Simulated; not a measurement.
Geometry relaxation, with input and output: SiNH$_{5}$SF$_{2}$ (part 1 of 2)

- system: SiNH$_{5}$SF$_{2}$
- method: RKS PBE0-D4/def2-TZVP

The geometry is a transition state displaced along its imaginary mode. The reaction was set up to form Si1–S7 and N2–H6 and to break Si1–N2 and H6–S7 (atoms counted from 1 in the order of the input); sticks are drawn by distance alone. Figures and captions count atoms from 1; the log counts them from 0 in places.

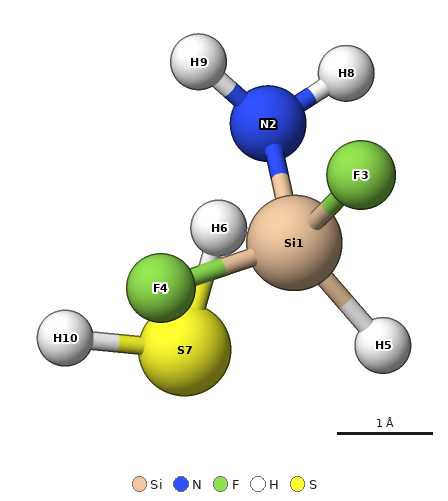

*The starting structure (ball-and-stick view, seen at a tilt; atoms are numbered from 1 in the order of the input).*

Summary:

| quantity | value |
| --- | --- |
| outcome | converged |
| total energy | −25712.7684 eV |
| mean-field energy | −25712.6021 eV |
| dispersion energy | −0.1663 eV |
| SCF solution under orbital rotations | stable |
| largest force (length of the vector) at the end | 0.004 eV/Å |
| dipole moment | 2.44 D |
| hardware | 8 threads of AMD EPYC, 31 GiB of memory available, shared host |
| wall time | 17 s (CPU time 1.9 min) |
| peak memory | 0.55 GiB |

The input:
```yaml
crystal:
  periodic: [false, false, false]
  atoms:
    - {symbol: Si, position_ang: [-0.059799, -0.868497, -0.557195]}
    - {symbol: N, position_ang: [1.039971, 0.158054, 0.338645]}
    - {symbol: F, position_ang: [0.743136, -2.200723, -0.856729]}
    - {symbol: F, position_ang: [-1.233823, -1.330549, 0.411830]}
    - {symbol: H, position_ang: [-0.477893, -0.362999, -1.886321]}
    - {symbol: H, position_ang: [-0.035239, 1.287211, 0.281520]}
    - {symbol: S, position_ang: [-1.272227, 1.782207, -0.026505]}
    - {symbol: H, position_ang: [1.934221, 0.320524, -0.106922]}
    - {symbol: H, position_ang: [1.205435, -0.158853, 1.288476]}
    - {symbol: H, position_ang: [-1.843783, 1.373625, 1.113301]}
basis:
  gaussian: {orbitals: def2-TZVP}
hamiltonian: {xc: pbe0, dispersion: d4}
relax: {f_tol: 0.005, max_steps: 200}
```

Launch command:
```bash
dft run in.yaml --threads 8 --pin off --events-out ev --progress --plain --max-ram 19148MiB
```

What the program printed:
```
Functional definition: PBE0
  name "PBE0"
  cite "Adamo & Barone, J. Chem. Phys. 110, 6158 (1999) doi:10.1063/1.478522"
  cite "Perdew, Burke & Ernzerhof, Phys. Rev. Lett. 77, 3865 (1996) doi:10.1103/PhysRevLett.77.3865"
  parent pbe
  parameter a = 0.25
  parameter kappa = 0.804
  parameter beta = 0.06672455060314922
  exchange = (1 - a)*pbe_x(kappa = kappa, mu = beta*pi^2/3) + a*exact_x
  correlation = pbe_c(beta = beta)
1226 factors; their error is unknown
mean field evaluation 1: about -25704.8009 eV, gradient 6.6e1 eV
mean field evaluation 2: about -25698.5739 eV, gradient 8.7e1 eV
mean field evaluation 4: about -25711.8496 eV, gradient 2.7e0 eV
mean field evaluation 8: about -25711.8658 eV, gradient 3.0e-2 eV
mean field evaluation 16: about -25711.9425 eV, gradient 8.0e-5 eV
mean field -25711.94245426 eV, -944.8964570137 hartree, gradient 2.0e-5 eV, S^2 0.000000; 0 other end points of the search recorded, 0 dependent functions left out
the calculation of the forces begins
reference -25711.94248203 eV, -944.8964580340 hartree; 30, 30 occupied and 167, 167 virtual orbitals, 1226 factors
relax step   1: F+E_penalty+E_count = -25712.13250411 eV  Δ(F+E_penalty+E_count) = +0.000e0 eV  max|allowed force component| = 1.442e0 eV/Å  Δτ_max = 0.0000 Å  (28 SCF iters, accepted)
these checks for a lower state are left out or cut short: starts, cluster_reference, orbital_swaps, neighbouring_geometries, increment
1226 factors; their error is unknown
mean field -25712.22624385 eV, -944.9068860888 hartree, gradient 1.0e-5 eV, S^2 0.000000; 0 other end points of the search recorded, 0 dependent functions left out
[... from here on the field's lines of each further geometry are left out, up to the last ...]
relax step   2: F+E_penalty+E_count = -25712.41569675 eV  Δ(F+E_penalty+E_count) = -2.832e-1 eV  max|allowed force component| = 7.339e-1 eV/Å  Δτ_max = 0.1966 Å  (30 SCF iters, accepted)
relax step   3: F+E_penalty+E_count = -25712.59667918 eV  Δ(F+E_penalty+E_count) = -1.810e-1 eV  max|allowed force component| = 9.474e-1 eV/Å  Δτ_max = 0.1949 Å  (29 SCF iters, accepted)
relax step   4: F+E_penalty+E_count = -25712.73052768 eV  Δ(F+E_penalty+E_count) = -1.338e-1 eV  max|allowed force component| = 5.960e-1 eV/Å  Δτ_max = 0.1999 Å  (30 SCF iters, accepted)
relax step   5: F+E_penalty+E_count = -25712.75086341 eV  Δ(F+E_penalty+E_count) = -2.034e-2 eV  max|allowed force component| = 1.810e-1 eV/Å  Δτ_max = 0.1845 Å  (30 SCF iters, accepted)
relax step   6: F+E_penalty+E_count = -25712.73622633 eV  Δ(F+E_penalty+E_count) = +1.464e-2 eV  max|allowed force component| = 7.735e-1 eV/Å  Δτ_max = 0.0661 Å  (30 SCF iters, rejected (line search))
relax step   7: F+E_penalty+E_count = -25712.75844214 eV  Δ(F+E_penalty+E_count) = -7.579e-3 eV  max|allowed force component| = 6.482e-2 eV/Å  Δτ_max = 0.0322 Å  (30 SCF iters, accepted)
relax step   8: F+E_penalty+E_count = -25712.76248834 eV  Δ(F+E_penalty+E_count) = -4.046e-3 eV  max|allowed force component| = 6.082e-2 eV/Å  Δτ_max = 0.0976 Å  (30 SCF iters, accepted)
relax step   9: F+E_penalty+E_count = -25712.76207913 eV  Δ(F+E_penalty+E_count) = +4.092e-4 eV  max|allowed force component| = 3.025e-1 eV/Å  Δτ_max = 0.1298 Å  (30 SCF iters, rejected (line search))
relax step  10: F+E_penalty+E_count = -25712.76564609 eV  Δ(F+E_penalty+E_count) = -3.158e-3 eV  max|allowed force component| = 4.049e-2 eV/Å  Δτ_max = 0.0648 Å  (30 SCF iters, accepted)
relax step  11: F+E_penalty+E_count = -25712.76692439 eV  Δ(F+E_penalty+E_count) = -1.278e-3 eV  max|allowed force component| = 1.138e-1 eV/Å  Δτ_max = 0.0740 Å  (30 SCF iters, accepted)
relax step  12: F+E_penalty+E_count = -25712.76765220 eV  Δ(F+E_penalty+E_count) = -7.278e-4 eV  max|allowed force component| = 7.603e-2 eV/Å  Δτ_max = 0.0425 Å  (30 SCF iters, accepted)
relax step  13: F+E_penalty+E_count = -25712.76794000 eV  Δ(F+E_penalty+E_count) = -2.878e-4 eV  max|allowed force component| = 5.551e-2 eV/Å  Δτ_max = 0.0550 Å  (30 SCF iters, accepted)
relax step  14: F+E_penalty+E_count = -25712.76822230 eV  Δ(F+E_penalty+E_count) = -2.823e-4 eV  max|allowed force component| = 3.188e-2 eV/Å  Δτ_max = 0.0293 Å  (31 SCF iters, accepted)
relax step  15: F+E_penalty+E_count = -25712.76796814 eV  Δ(F+E_penalty+E_count) = +2.542e-4 eV  max|allowed force component| = 5.810e-2 eV/Å  Δτ_max = 0.0055 Å  (32 SCF iters, rejected (line search))
relax step  16: F+E_penalty+E_count = -25712.76829213 eV  Δ(F+E_penalty+E_count) = -6.983e-5 eV  max|allowed force component| = 8.699e-3 eV/Å  Δτ_max = 0.0026 Å  (24 SCF iters, accepted)
relax step  17: F+E_penalty+E_count = -25712.76832976 eV  Δ(F+E_penalty+E_count) = -3.763e-5 eV  max|allowed force component| = 4.041e-3 eV/Å  Δτ_max = 0.0058 Å  (32 SCF iters, accepted)
relax step  18: F+E_penalty+E_count = -25712.76838187 eV  Δ(F+E_penalty+E_count) = -5.211e-5 eV  max|allowed force component| = 8.817e-3 eV/Å  Δτ_max = 0.0121 Å  (31 SCF iters, accepted)
relax step  19: F+E_penalty+E_count = -25712.76839491 eV  Δ(F+E_penalty+E_count) = -1.304e-5 eV  max|allowed force component| = 4.829e-3 eV/Å  Δτ_max = 0.0061 Å  (32 SCF iters, accepted)
the calculation of the forces begins
reference -25712.60209704 eV, -944.9206984384 hartree; 30, 30 occupied and 167, 167 virtual orbitals, 1226 factors
relax step  20: F+E_penalty+E_count = -25712.76840177 eV  Δ(F+E_penalty+E_count) = -6.862e-6 eV  max|allowed force component| = 3.260e-3 eV/Å  Δτ_max = 0.0057 Å  (34 SCF iters, accepted)
1226 factors; their error is unknown
mean field evaluation 160: about -25712.5224 eV, gradient 3.1e-2 eV
```

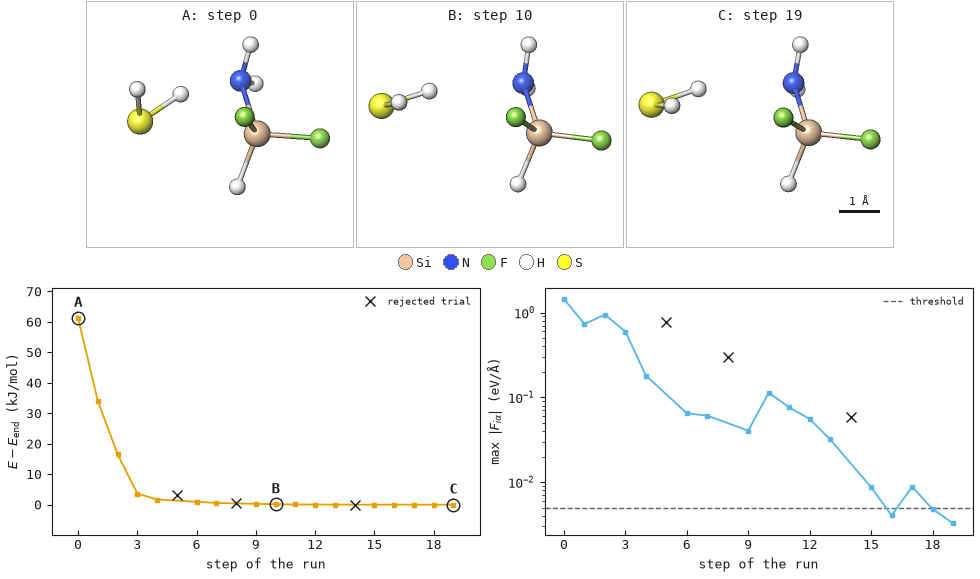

*Frames of the relaxation (ball-and-stick view, seen at a tilt) above the curves, on which the letters mark them (the first geometry is step 0 here and step 1 in the log).*

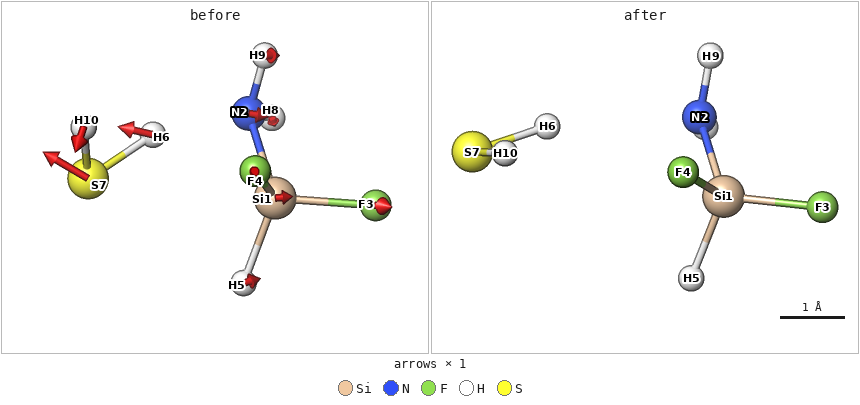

*Before (left) and after (right) the relaxation, at one scale (ball-and-stick view, seen at a tilt). The red arrows give the displacements, at true length.*

The largest move after the best rigid fit is that of S7, 0.83 Å. By element the largest moves are S 0.83 Å, H 0.59 Å, F 0.40 Å, N 0.33 Å, Si 0.29 Å. Among the contacts that change: Si1–N2 1.751 → 1.693 Å, H6–S7 1.367 → 1.346 Å, Si1–H5 1.482 → 1.468 Å, Si1–F3 1.584 → 1.589 Å. Among the angles that change: N2–Si1–F3 105.8° → 114.5°, Si1–N2–H9 113.5° → 121.1°, N2–Si1–H5 115.8° → 110.7°. Over 19 geometry steps the energy falls by 61.4 kJ/mol. The largest force component goes from 1.4 to 0.0033 eV/Å. The line search rejected the trial steps at points 5, 8, 14 (counted from 0) and went back. (Atoms are counted from 1 in the order of the input.)

```
mean field -25712.60206754 eV, -944.9206973545 hartree, gradient 3.5e-5 eV, S^2 0.000000; 1 other end points of the search recorded, 0 dependent functions left out
the calculation of the forces begins
reference -25712.60209703 eV, -944.9206984384 hartree; 30, 30 occupied and 167, 167 virtual orbitals, 1226 factors
Total energy: -25712.76843127 eV, -944.9268111087 hartree
Atom 0 at     0.125919    -1.098552    -0.570157 Å, force    -0.001473    -0.002176    -0.000602 eV/Å
Atom 1 at     1.228804    -0.094635     0.231427 Å, force     0.003260     0.002023    -0.000287 eV/Å
Atom 2 at     0.628900    -2.590300    -0.784208 Å, force    -0.000073     0.001657     0.000376 eV/Å
Atom 3 at    -1.154873    -1.232165     0.357481 Å, force     0.000769     0.000135    -0.000702 eV/Å
Atom 4 at    -0.217698    -0.546206    -1.886040 Å, force    -0.000020    -0.000347     0.000642 eV/Å
Atom 5 at    -0.355520     1.728763     0.491833 Å, force     0.000156     0.000272    -0.000055 eV/Å
Atom 6 at    -1.506653     2.424497     0.437496 Å, force     0.000235    -0.000542     0.000337 eV/Å
Atom 7 at     1.992374     0.318193    -0.280932 Å, force    -0.002268    -0.001452     0.002108 eV/Å
Atom 8 at     1.481566    -0.262469     1.193241 Å, force    -0.000267     0.000073    -0.001627 eV/Å
Atom 9 at    -2.222820     1.352873     0.809959 Å, force    -0.000319     0.000356    -0.000191 eV/Å
Dipole moment:     0.507323     0.006066     0.031271 e Å
```

Trajectory as extended XYZ (Å, eV, eV/Å), 20 frames, from step=1 to step=20:
```
10
Properties=species:S:1:pos:R:3:forces:R:3 step=1 energy=-25712.13250
Si   -0.0598   -0.8685   -0.5572    0.0083  -0.0318  -0.0636
N     1.0400    0.1581    0.3386    0.6238  -0.9296  -0.0170
F     0.7431   -2.2007   -0.8567    0.1185  -0.4679  -0.1617
F    -1.2338   -1.3305    0.4118    0.2463   0.1131  -0.1512
H    -0.4779   -0.3630   -1.8863    0.1321  -0.0876   0.3658
H    -0.0352    1.2872    0.2815    0.1970   0.3511   0.3402
S    -1.2722    1.7822   -0.0265   -1.4425   1.0859  -0.3416
H     1.9342    0.3205   -0.1069    0.0583  -0.0435  -0.0056
H     1.2054   -0.1589    1.2885    0.0170   0.0385  -0.0370
H    -1.8438    1.3736    1.1133    0.0412  -0.0283   0.0717
10
Properties=species:S:1:pos:R:3:forces:R:3 step=2 energy=-25712.41570
Si   -0.0232   -0.9191   -0.5674    0.4703  -0.1506   0.2717
N     1.0628    0.1210    0.3240   -0.0036  -0.7339  -0.1663
F     0.7600   -2.2669   -0.8716    0.0103  -0.2493  -0.1470
F    -1.2022   -1.3570    0.4021    0.1563   0.2283  -0.1491
H    -0.4407   -0.3950   -1.8742   -0.0274   0.0494   0.1761
H    -0.1053    1.3551    0.2776   -0.6055   0.6223  -0.0596
S    -1.3487    1.9571    0.0207    0.0074   0.0321   0.2807
H     1.9599    0.2852   -0.1158   -0.0148   0.0312  -0.0183
H     1.2226   -0.1782    1.2799   -0.0125   0.0621  -0.0246
H    -1.8852    1.3978    1.1247    0.0195   0.1083  -0.1636
10
Properties=species:S:1:pos:R:3:forces:R:3 step=3 energy=-25712.59668
Si    0.0356   -0.9972   -0.5796    0.4932  -0.0453   0.3458
N     1.0835    0.0668    0.3011   -0.0905  -0.6072  -0.1696
F     0.7754   -2.3718   -0.8952   -0.0972   0.0410  -0.0795
F    -1.1626   -1.3755    0.3856    0.0486   0.1059  -0.0619
H    -0.4027   -0.4221   -1.8501   -0.0412   0.0086  -0.0247
H    -0.1765    1.4778    0.2800   -0.9474   0.6657  -0.1687
S    -1.4154    2.1265    0.0901    0.5693  -0.5964   0.5815
H     1.9789    0.2589   -0.1306   -0.0388   0.0672   0.0111
H     1.2344   -0.1922    1.2698   -0.0051   0.0748  -0.0462
H    -1.9506    1.4288    1.1290    0.1089   0.2858  -0.3876
10
Properties=species:S:1:pos:R:3:forces:R:3 step=4 energy=-25712.73053
Si    0.1124   -1.0670   -0.5611   -0.4876  -0.3683  -0.5960
N     1.1439   -0.0528    0.2952    0.5138   0.2295   0.2231
F     0.7641   -2.4611   -0.9625    0.0021  -0.0191   0.0735
F    -1.1227   -1.4106    0.3729    0.1237   0.0273   0.0712
H    -0.3483   -0.4504   -1.8154    0.0656  -0.0044   0.0708
H    -0.3338    1.6011    0.2802    0.1330   0.0482  -0.0361
S    -1.4895    2.2735    0.1419   -0.1334   0.0097   0.1102
H     1.9989    0.2599   -0.1451   -0.1069   0.0299  -0.0328
H     1.3202   -0.2381    1.2689   -0.0361  -0.0150   0.1693
H    -2.0452    1.5456    1.1249   -0.0742   0.0622  -0.0533
```
